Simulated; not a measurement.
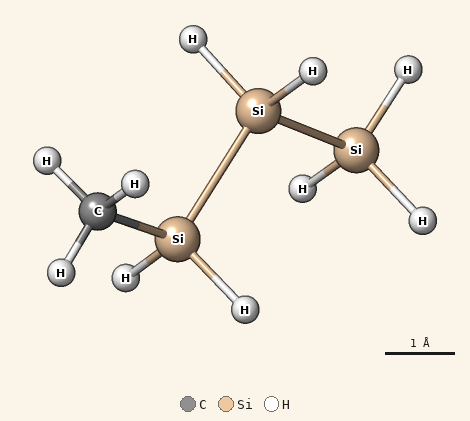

*The input geometry (ball-and-stick view, seen at a tilt).*

Bond lengths as drawn: C–H 1.09 Å, C–Si 1.88 Å, H–Si 1.49 Å and Si–Si 2.34 Å.

**CH$_{10}$Si$_{3}$: molecular dynamics**

- system: CH$_{10}$Si$_{3}$, SMILES C[SiH2][SiH2][SiH3]
- method: RKS PBE/def2-SVP

The geometry comes from this level: PBE0-D4/def2-TZVP.

### Input
```yaml
crystal:
  periodic: [false, false, false]
  atoms:
    - {symbol: C, position_ang: [-0.887762, 2.554974, 0.066859]}
    - {symbol: Si, position_ang: [-0.913938, 0.728549, -0.361569]}
    - {symbol: Si, position_ang: [0.954029, -0.413896, 0.464792]}
    - {symbol: Si, position_ang: [0.860731, -2.679087, -0.106473]}
    - {symbol: H, position_ang: [-0.873118, 2.697935, 1.149389]}
    - {symbol: H, position_ang: [-1.771925, 3.057004, -0.332665]}
    - {symbol: H, position_ang: [-0.002034, 3.037513, -0.351668]}
    - {symbol: H, position_ang: [-0.953022, 0.546146, -1.840655]}
    - {symbol: H, position_ang: [-2.136710, 0.084854, 0.197876]}
    - {symbol: H, position_ang: [2.203382, 0.182309, -0.091417]}
    - {symbol: H, position_ang: [1.015328, -0.283446, 1.949689]}
    - {symbol: H, position_ang: [2.040919, -3.422526, 0.411917]}
    - {symbol: H, position_ang: [-0.370819, -3.293292, 0.459394]}
    - {symbol: H, position_ang: [0.822039, -2.826336, -1.586672]}
basis:
  gaussian: {orbitals: def2-SVP}
hamiltonian: {xc: {name: PBE}}
md: {timestep: 1 fs, n_steps: 20, ensemble: nvt_nose_hoover, temperature: 500, initial_velocities: maxwell_boltzmann, seed: 235}
```

Run on 4 threads of AMD EPYC, 15 GiB of memory available, shared host.

Command:
```bash
dft run in.yaml --threads 4 --pin off --events-out ev --progress --plain --max-ram 10444MiB
```

### Log
```
Functional definition: PBE
  name "PBE"
  cite "Perdew, Burke & Ernzerhof, Phys. Rev. Lett. 77, 3865 (1996) doi:10.1103/PhysRevLett.77.3865"
  parent pbe
  parameter kappa = 0.804
  parameter beta = 0.06672455060314922
  exchange = pbe_x(kappa = kappa, mu = beta*pi^2/3)
  correlation = pbe_c(beta = beta)
1326 factors; their error is unknown
mean field evaluation 1: about -24803.1730 eV, gradient 5.2e1 eV
mean field evaluation 2: about -24794.0767 eV, gradient 7.2e1 eV
mean field evaluation 4: about -24810.2757 eV, gradient 3.1e0 eV
mean field evaluation 8: about -24810.3117 eV, gradient 4.6e-2 eV
mean field evaluation 16: about -24810.2057 eV, gradient 7.2e-5 eV
mean field -24810.20571333 eV, -911.7582430034 hartree, gradient 7.2e-5 eV, S^2 0.000000; 0 other end points of the search recorded, 0 dependent functions left out
the calculation of the forces begins
reference -24810.20575775 eV, -911.7582446358 hartree; 29, 29 occupied and 89, 89 virtual orbitals, 1326 factors
md step     0: t =     0.00 fs  T =   500.0 K  F+E_penalty+E_count = -24810.20571333 eV  E_kin = 0.775560 eV  conserved = -24809.43015334 eV  (25 SCF iters)
these checks for a lower state are left out or cut short: starts, cluster_reference, orbital_swaps, neighbouring_geometries, increment
1326 factors; their error is unknown
mean field -24810.18424056 eV, -911.7574538937 hartree, gradient 1.8e-5 eV, S^2 0.000000; 0 other end points of the search recorded, 0 dependent functions left out
[... from here on the field's lines of each further geometry are left out, up to the last ...]
md step     1: t =     1.00 fs  T =   487.2 K  F+E_penalty+E_count = -24810.18424056 eV  E_kin = 0.755696 eV  conserved = -24809.42854514 eV  (27 SCF iters)
md step     2: t =     2.00 fs  T =   433.9 K  F+E_penalty+E_count = -24810.09819507 eV  E_kin = 0.672984 eV  conserved = -24809.42521744 eV  (26 SCF iters)
md step     3: t =     3.00 fs  T =   369.7 K  F+E_penalty+E_count = -24809.99635817 eV  E_kin = 0.573434 eV  conserved = -24809.42295152 eV  (26 SCF iters)
md step     4: t =     4.00 fs  T =   317.9 K  F+E_penalty+E_count = -24809.91504714 eV  E_kin = 0.493154 eV  conserved = -24809.42196605 eV  (27 SCF iters)
md step     5: t =     5.00 fs  T =   288.8 K  F+E_penalty+E_count = -24809.87007109 eV  E_kin = 0.447891 eV  conserved = -24809.42232648 eV  (27 SCF iters)
md step     6: t =     6.00 fs  T =   278.6 K  F+E_penalty+E_count = -24809.85575950 eV  E_kin = 0.432084 eV  conserved = -24809.42392851 eV  (27 SCF iters)
md step     7: t =     7.00 fs  T =   274.2 K  F+E_penalty+E_count = -24809.84984444 eV  E_kin = 0.425302 eV  conserved = -24809.42493657 eV  (27 SCF iters)
md step     8: t =     8.00 fs  T =   269.4 K  F+E_penalty+E_count = -24809.84106764 eV  E_kin = 0.417915 eV  conserved = -24809.42372433 eV  (27 SCF iters)
md step     9: t =     9.00 fs  T =   273.0 K  F+E_penalty+E_count = -24809.84645034 eV  E_kin = 0.423381 eV  conserved = -24809.42385604 eV  (27 SCF iters)
md step    10: t =    10.00 fs  T =   281.4 K  F+E_penalty+E_count = -24809.86254406 eV  E_kin = 0.436492 eV  conserved = -24809.42709930 eV  (27 SCF iters)
md step    11: t =    11.00 fs  T =   271.7 K  F+E_penalty+E_count = -24809.84722281 eV  E_kin = 0.421466 eV  conserved = -24809.42710130 eV  (27 SCF iters)
md step    12: t =    12.00 fs  T =   244.5 K  F+E_penalty+E_count = -24809.80064618 eV  E_kin = 0.379256 eV  conserved = -24809.42304899 eV  (27 SCF iters)
md step    13: t =    13.00 fs  T =   231.9 K  F+E_penalty+E_count = -24809.77855813 eV  E_kin = 0.359760 eV  conserved = -24809.42078465 eV  (27 SCF iters)
md step    14: t =    14.00 fs  T =   254.2 K  F+E_penalty+E_count = -24809.81432145 eV  E_kin = 0.394283 eV  conserved = -24809.42240008 eV  (27 SCF iters)
md step    15: t =    15.00 fs  T =   298.4 K  F+E_penalty+E_count = -24809.88530041 eV  E_kin = 0.462801 eV  conserved = -24809.42533080 eV  (27 SCF iters)
md step    16: t =    16.00 fs  T =   336.5 K  F+E_penalty+E_count = -24809.94595474 eV  E_kin = 0.521960 eV  conserved = -24809.42740587 eV  (27 SCF iters)
md step    17: t =    17.00 fs  T =   347.0 K  F+E_penalty+E_count = -24809.96202753 eV  E_kin = 0.538162 eV  conserved = -24809.42793740 eV  (26 SCF iters)
md step    18: t =    18.00 fs  T =   325.5 K  F+E_penalty+E_count = -24809.92599492 eV  E_kin = 0.504839 eV  conserved = -24809.42591054 eV  (27 SCF iters)
md step    19: t =    19.00 fs  T =   292.6 K  F+E_penalty+E_count = -24809.87067849 eV  E_kin = 0.453871 eV  conserved = -24809.42222461 eV  (28 SCF iters)
the calculation of the forces begins
reference -24809.84909094 eV, -911.7451373723 hartree; 29, 29 occupied and 89, 89 virtual orbitals, 1326 factors
1326 factors; their error is unknown
mean field evaluation 192: about -24809.8490 eV, gradient 1.3e-3 eV
mean field -24809.84904624 eV, -911.7451357295 hartree, gradient 1.8e-5 eV, S^2 0.000000; 1 other end points of the search recorded, 0 dependent functions left out
the calculation of the forces begins
reference -24809.84909094 eV, -911.7451373723 hartree; 29, 29 occupied and 89, 89 virtual orbitals, 1326 factors
md step    20: t =    20.00 fs  T =   279.3 K  F+E_penalty+E_count = -24809.84904624 eV  E_kin = 0.433219 eV  conserved = -24809.42189418 eV  (28 SCF iters)
```

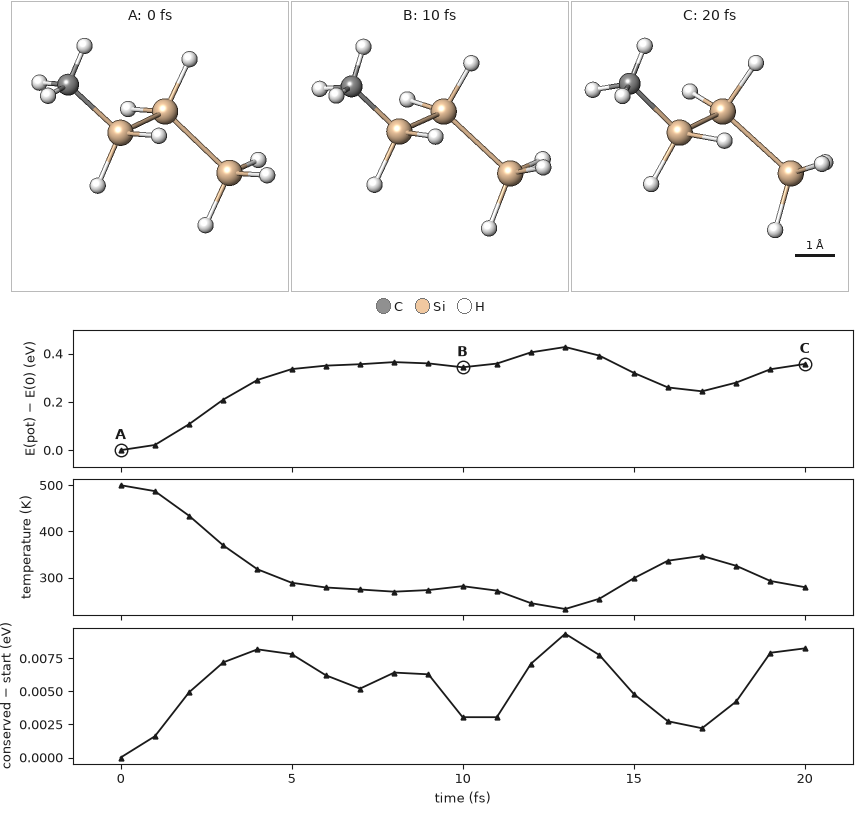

*Frames of the molecular dynamics (ball-and-stick, seen at a tilt) above the curves, on which the letters mark them.*

The trajectory kept here has 21 frames over 20 fs. The temperature starts at 500 K, ranges from 232 to 500 K and averages 288 K over the second half. The potential energy ends 0.357 eV above its first value. The conserved quantity stays within 0.0094 eV. After an unweighted best fit of the last frame on the first, the root-mean-square displacement is 0.27 Å.

```
Total energy: -24809.84909094 eV, -911.7451373723 hartree
Atom 0 at    -1.015340     2.563844     0.123769 Å, force    -0.512686    -0.764652    -2.413805 eV/Å
Atom 1 at    -0.832455     0.731349    -0.377374 Å, force    -1.434901    -0.230803    -0.337264 eV/Å
Atom 2 at     1.010882    -0.379065     0.427153 Å, force    -0.150564    -0.678293     1.505413 eV/Å
Atom 3 at     0.818664    -2.711418    -0.099602 Å, force    -0.249558     0.209365     0.255283 eV/Å
Atom 4 at    -0.781030     2.675626     1.143547 Å, force     0.322255     0.580451     1.925095 eV/Å
Atom 5 at    -2.074698     2.802667    -0.120704 Å, force     0.131071     0.180683     0.325971 eV/Å
Atom 6 at    -0.378775     3.177432    -0.552100 Å, force     0.032667    -0.016677     0.344547 eV/Å
Atom 7 at    -0.870906     0.701803    -1.897798 Å, force    -0.046672    -0.119397     0.167175 eV/Å
Atom 8 at    -2.100804    -0.110583     0.151285 Å, force     1.071357     0.675280    -0.432308 eV/Å
Atom 9 at     2.319206     0.341997     0.314373 Å, force     0.147540    -0.028238    -0.162702 eV/Å
Atom 10 at     0.644252    -0.402576     1.984712 Å, force     0.425820    -0.005516    -1.032550 eV/Å
Atom 11 at     1.915523    -3.592675     0.457257 Å, force    -0.062076     0.153093    -0.029427 eV/Å
Atom 12 at    -0.475629    -3.000190     0.660152 Å, force     0.276628    -0.095478    -0.227871 eV/Å
Atom 13 at     0.614830    -3.066682    -1.556069 Å, force     0.049118     0.140180     0.112443 eV/Å
Dipole moment:     0.048710     0.195617    -0.043010 e Å
```

### Trajectory as extended XYZ (Å, eV, eV/Å), 7 of the 21 frames kept, from step=0 to step=20
```
14
Properties=species:S:1:pos:R:3:forces:R:3 step=0 time_fs=0.0 energy=-24810.20571 temperature=500.0
C    -0.8878    2.5550    0.0669    0.0113  -0.1926  -0.0369
Si   -0.9139    0.7285   -0.3616    0.0944  -0.0745   0.0379
Si    0.9540   -0.4139    0.4648   -0.1215  -0.0768  -0.0882
Si    0.8607   -2.6791   -0.1065    0.0223   0.1397   0.0449
H    -0.8731    2.6979    1.1494    0.0044   0.0793   0.5470
H    -1.7719    3.0570   -0.3327   -0.4498   0.2523  -0.2039
H    -0.0020    3.0375   -0.3517    0.4447   0.2509  -0.2116
H    -0.9530    0.5461   -1.8407   -0.0082  -0.0490  -0.3177
H    -2.1367    0.0849    0.1979   -0.2607  -0.1474   0.1171
H     2.2034    0.1823   -0.0914    0.2667   0.1257  -0.1146
H     1.0153   -0.2834    1.9497    0.0170   0.0279   0.3147
H     2.0409   -3.4225    0.4119    0.2577  -0.1639   0.1128
H    -0.3708   -3.2933    0.4594   -0.2689  -0.1366   0.1219
H     0.8220   -2.8263   -1.5867   -0.0094  -0.0350  -0.3233
14
Properties=species:S:1:pos:R:3:forces:R:3 step=3 time_fs=3.0 energy=-24809.99636 temperature=369.7
C    -0.9125    2.5104    0.0590    0.2711   1.7667   2.3507
Si   -0.8941    0.7462   -0.3578   -1.3340  -1.8014  -0.0071
Si    0.9614   -0.4068    0.4540   -0.2111  -0.1469   1.2454
Si    0.8565   -2.6861   -0.1072   -0.3048   0.0611   0.2188
H    -0.8560    2.7375    1.2094   -0.0164  -0.5429  -1.5987
H    -1.8279    3.0186   -0.2719   -0.2525   0.1308  -0.3092
H    -0.0362    3.0065   -0.3834    0.1637   0.2804  -0.1805
H    -0.9451    0.5687   -1.8536    0.0037  -0.0004  -0.0606
H    -2.2229    0.0826    0.2106    0.9740   0.3199  -0.3766
H     2.2256    0.2129   -0.0319    0.2962   0.1479  -0.0814
H     0.9134   -0.2853    2.0308    0.1322  -0.0870  -0.9788
H     2.0252   -3.4471    0.4461    0.0753  -0.0633  -0.0365
H    -0.4153   -3.2301    0.5158    0.1551  -0.0002  -0.1029
H     0.7699   -2.8474   -1.5961    0.0477  -0.0648  -0.0823
14
Properties=species:S:1:pos:R:3:forces:R:3 step=7 time_fs=7.0 energy=-24809.84984 temperature=274.2
C    -0.9428    2.4731    0.0703    0.0980   3.4448  -0.3923
Si   -0.8740    0.7608   -0.3534   -1.4668  -2.8543  -0.8702
Si    0.9705   -0.3979    0.4452    0.2450  -0.0654   1.1029
Si    0.8493   -2.6953   -0.1071   -0.3626   0.0300   0.2097
H    -0.8339    2.7255    1.1208    0.1458  -0.1210   0.8669
H    -1.9150    2.9735   -0.2270    0.6734  -0.3626  -0.1191
H    -0.0770    2.9938   -0.4413   -0.6454  -0.0524   0.1882
H    -0.9336    0.5993   -1.8738    0.0352   0.0432   0.2801
H    -2.2137    0.1171    0.1810    0.9153   0.1006  -0.2781
H     2.2846    0.2682    0.0401   -0.2624  -0.1389   0.1055
H     0.7977   -0.2990    2.0145    0.3085  -0.0931  -0.9232
H     2.0097   -3.4853    0.4838   -0.2162   0.1193  -0.2411
H    -0.4510   -3.1461    0.5752    0.4043   0.0045  -0.2650
H     0.7078   -2.8838   -1.6131    0.1278  -0.0546   0.3357
14
Properties=species:S:1:pos:R:3:forces:R:3 step=10 time_fs=10.0 energy=-24809.86254 temperature=281.4
C    -0.9644    2.4723    0.0790    0.3033   2.2623  -0.7163
Si   -0.8640    0.7620   -0.3528   -0.2416  -2.1872  -1.3823
Si    0.9781   -0.3916    0.4425    0.5339  -0.1698  -0.1552
Si    0.8427   -2.7019   -0.1063   -0.1504   0.3653   0.1448
H    -0.8044    2.6979    1.1051    0.1995   0.2062   1.6637
H    -1.9282    2.9112   -0.2077   -0.2853   0.1385  -0.2121
H    -0.1599    2.9854   -0.4721    0.0733   0.4111  -0.1435
H    -0.9217    0.6260   -1.8657    0.0406   0.0174   0.0978
H    -2.1188    0.1530    0.1315   -0.3847  -0.6226   0.2685
H     2.3094    0.2993    0.1022   -0.4037  -0.2294   0.1013
H     0.7393   -0.3184    1.9134    0.2175  -0.0341   0.4207
H     1.9803   -3.5046    0.4905   -0.1103   0.0559  -0.1995
H    -0.4412   -3.0831    0.5956    0.0750  -0.1510  -0.1062
H     0.6730   -2.9169   -1.5977    0.1328  -0.0628   0.2184
14
Properties=species:S:1:pos:R:3:forces:R:3 step=13 time_fs=13.0 energy=-24809.77856 temperature=231.9
C    -0.9835    2.4882    0.0846    0.8395   1.5610   2.0144
Si   -0.8547    0.7565   -0.3565    0.6609  -1.1157  -1.3360
Si    0.9872   -0.3858    0.4393    0.4625  -0.4516  -1.0662
Si    0.8356   -2.7075   -0.1051    0.0397   0.7841   0.1543
H    -0.7635    2.6833    1.2032   -0.4137  -0.0945  -1.3390
H    -1.9628    2.8589   -0.2046   -0.6730   0.3577   0.0158
H    -0.2385    3.0110   -0.5135    0.4607   0.6292  -0.1725
H    -0.9066    0.6541   -1.8505    0.0174  -0.0350  -0.2755
H    -2.0552    0.1366    0.1042   -1.2431  -1.0495   0.6077
H     2.3027    0.3122    0.1724   -0.0769  -0.0821  -0.0219
H     0.6986   -0.3410    1.8478    0.0165  -0.0138   1.5005
H     1.9427   -3.5198    0.4810    0.1747  -0.1221  -0.0301
H    -0.4256   -3.0329    0.6074   -0.3443  -0.2807   0.1226
H     0.6493   -2.9555   -1.5654    0.0791  -0.0868  -0.1742
14
Properties=species:S:1:pos:R:3:forces:R:3 step=17 time_fs=17.0 energy=-24809.96203 temperature=347.0
C    -1.0015    2.5271    0.1093   -0.1679   0.8872  -0.8169
Si   -0.8405    0.7436   -0.3672   -0.9318  -0.7219  -0.4958
Si    1.0011   -0.3804    0.4314   -0.2908  -0.7837   0.6914
Si    0.8262   -2.7112   -0.1025   -0.1384   0.7024   0.3081
H    -0.7596    2.6608    1.1855   -0.2383   0.3719  -0.2017
H    -2.0617    2.8256   -0.1868    0.8505  -0.0386   0.6089
H    -0.3043    3.1105   -0.5711   -0.3864  -0.2057   0.7697
H    -0.8847    0.6863   -1.8651   -0.0310  -0.0915  -0.2147
H    -2.0964   -0.0018    0.1328    0.4912   0.0928  -0.1220
H     2.2918    0.3226    0.2614    0.4318   0.1543  -0.1528
H     0.6529   -0.3740    1.9229    0.2965  -0.0415  -0.1676
H     1.9157   -3.5560    0.4650    0.2086  -0.0981   0.0530
H    -0.4456   -3.0017    0.6367   -0.1238  -0.2103  -0.0005
H     0.6276   -3.0178   -1.5462    0.0298  -0.0172  -0.2591
14
Properties=species:S:1:pos:R:3:forces:R:3 step=20 time_fs=20.0 energy=-24809.84905 temperature=279.3
C    -1.0153    2.5638    0.1238   -0.5127  -0.7647  -2.4138
Si   -0.8325    0.7313   -0.3774   -1.4349  -0.2308  -0.3373
Si    1.0109   -0.3791    0.4272   -0.1506  -0.6783   1.5054
Si    0.8187   -2.7114   -0.0996   -0.2496   0.2094   0.2553
H    -0.7810    2.6756    1.1435    0.3223   0.5805   1.9251
H    -2.0747    2.8027   -0.1207    0.1311   0.1807   0.3260
H    -0.3788    3.1774   -0.5521    0.0327  -0.0167   0.3445
H    -0.8709    0.7018   -1.8978   -0.0467  -0.1194   0.1672
H    -2.1008   -0.1106    0.1513    1.0714   0.6753  -0.4323
H     2.3192    0.3420    0.3144    0.1475  -0.0282  -0.1627
H     0.6443   -0.4026    1.9847    0.4258  -0.0055  -1.0326
H     1.9155   -3.5927    0.4573   -0.0621   0.1531  -0.0294
H    -0.4756   -3.0002    0.6602    0.2766  -0.0955  -0.2279
H     0.6148   -3.0667   -1.5561    0.0491   0.1402   0.1124
```

### Key numbers

- outcome: finished
- mean temperature over the second half: 288 K
- trajectory: 20 steps, 20 fs
- ensemble: nvt_nose_hoover
- temperature in the input: 500 K
- time step: 1 fs
- potential energy (last step): −24809.8491 eV
- SCF solution under orbital rotations (last step): stable
- largest force (length of the vector) (last step): 2.583 eV/Å
- dipole moment (last step): 0.99 D
- wall time: 12 s (CPU time 41 s)
- peak memory: 0.17 GiB

So short a trajectory is not equilibrated. The temperature stays far from the 500 K of the thermostat over the second half: the run isn't equilibrated.
